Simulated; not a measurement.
# Band structure of HgTe

Coloradoite (HgTe) (space group F4̄3m, No. 216); a = 6.429 Å. The bands below were computed with r²SCAN and spin–orbit coupling (a plane-wave cutoff of 500 eV and 12 × 12 × 12 k-points). Zero is the Fermi level.

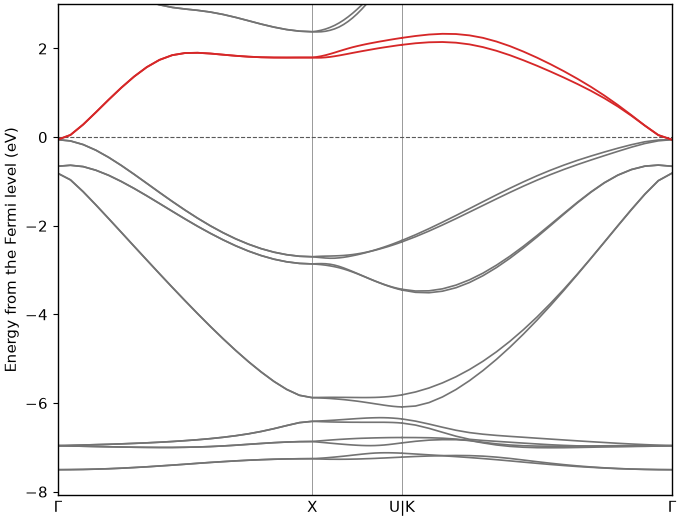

Two bands cross the Fermi level on these lines, so there is no gap. The lowest of them runs from −0.06 eV at Γ to 2.15 eV between K and Γ (about 15 % of the way from K). Another, higher up, runs from −0.06 eV at Γ to 2.33 eV between K and Γ (about 15 % of the way from K).

The run (SCF and bands, r2SCAN, spin-orbit, HgTe, 2 atoms, k-mesh 12×12×12, cutoff 500 eV) took 43 s on 4 threads of Arm Neoverse V2, shared host.
